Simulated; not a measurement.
# O_i in SiO₂ by PBEsol and r²SCAN

An O interstitial, placed in a void with 8 neighbours (O_i) in SiO₂ (P3₁21), in a supercell of 72 atoms, run with PBEsol and with r²SCAN, both on r²SCAN geometries, the first with 1 × 1 × 1 k-points, the second with 2 × 2 × 2 k-points. Chemical potentials are those of the pure elements in each functional. For O this is the O-rich limit, where the defect costs the least; other conditions shift all charge states alike. Each panel has its own valence edge at zero. The table lists the levels that lie inside the gap in both.

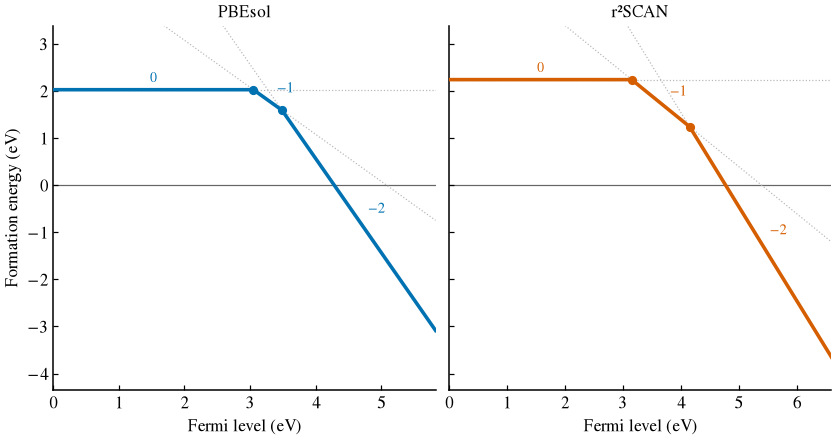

| level above the valence edge (eV) | PBEsol | r²SCAN |
| --- | --- | --- |
| ε(0/−1) | 3.05 | 3.16 |
| ε(−1/−2) | 3.49 | 4.16 |
| gap | 5.83 | 6.60 |

The gap opens from 5.83 eV in PBEsol to 6.60 eV in r²SCAN. Through the gap the lowest state goes 0 → −1 → −2 in both. Of the levels inside both gaps, counted from each one's valence edge, ε(−1/−2) moves the most, up by 0.67 eV. Under these conditions the neutral defect costs 2.03 eV in PBEsol and 2.24 eV in r²SCAN. The k-points differ too, so differences of a tenth of an eV needn't come from the functional. Charge states from +1 to −2 were run. Only this site was run; in some charge states another one may be lower. Where a line runs below zero the crystal would take up the defect until the Fermi level has moved. Dotted lines continue the other charge states.

Values given without a source come from calculations.

Measured cost of this study's runs, whether or not they are used above:

| run | level | formula | atoms | charge | k-mesh | cutoff | hardware | runs | wall time |
| --- | --- | --- | --- | --- | --- | --- | --- | --- | --- |
| relaxation of atoms | r2SCAN | Si24O49 | 73 | -2 | 1×1×1 | 500 eV | 8 threads of Arm Neoverse V2, overloaded host | 1 | 9 min |
| relaxation of atoms | r2SCAN, spin-polarised | Si24O49 | 73 | -2 to +1 | 1×1×1 | 500 eV | 8 threads of Arm Neoverse V2, shared host | 4 | 3.1 to 11 min each |
| relaxation of atoms | r2SCAN | Si24O49 | 73 | 0 | 1×1×1 | 500 eV | 8 threads of Arm Neoverse V2, shared host | 1 | 5.6 min |
| relaxation of atoms and bands | r2SCAN | SiO2 | 9 | 0 | 2×2×2 | 500 eV | 8 threads of Arm Neoverse V2, shared host | 1 | 41 s |
| SCF, from a saved state | r2SCAN | Si24O49 | 73 | -2 to 0 | 2×2×2 | 500 eV | 8 threads of Arm Neoverse V2, shared host | 6 | 56 s to 2.5 min each |
| SCF and fields at the nuclei, from a saved state | r2SCAN, spin-polarised | Si24O49 | 73 | -2 to +1 | 2×2×2 | 500 eV | 8 threads of Arm Neoverse V2, shared host | 4 | 2.3 to 2.9 min each |
| SCF and bands | r2SCAN | SiO2 | 9 | 0 | 4×4×4 | 500 eV | 8 threads of Arm Neoverse V2, shared host | 1 | 24 s |
| place-levels (post-processing) | r2SCAN | Si24O49 | 73 | 0 | – | – | 8 threads of Arm Neoverse V2, shared host | 1 | 0.57 s |
| SCF | PBEsol | Si24O49 | 73 | -2 to 0 | 1×1×1 | 420 eV | 8 threads of Arm Neoverse V2, shared host | 2 | 14 s each |
| SCF and fields at the nuclei | PBEsol, spin-polarised | Si24O49 | 73 | -2 to +1 | 1×1×1 | 420 eV | 8 threads of Arm Neoverse V2, shared host | 4 | 32 to 48 s each |
| SCF | PBEsol | SiO2 | 18 | 0 | 2×2×1 | 420 eV | 8 threads of Arm Neoverse V2, shared host | 1 | 2.4 s |
| SCF and bands | PBEsol | SiO2 | 9 | 0 | 7×7×5 | 420 eV | 8 threads of Arm Neoverse V2, shared host | 1 | 8.2 s |
| place-levels (post-processing) | PBEsol | Si24O49 | 73 | 0 | – | – | 8 threads of Arm Neoverse V2, shared host | 1 | 0.33 s |

Each time is that of one step. Some steps read the files of earlier runs, which need not all be listed here.
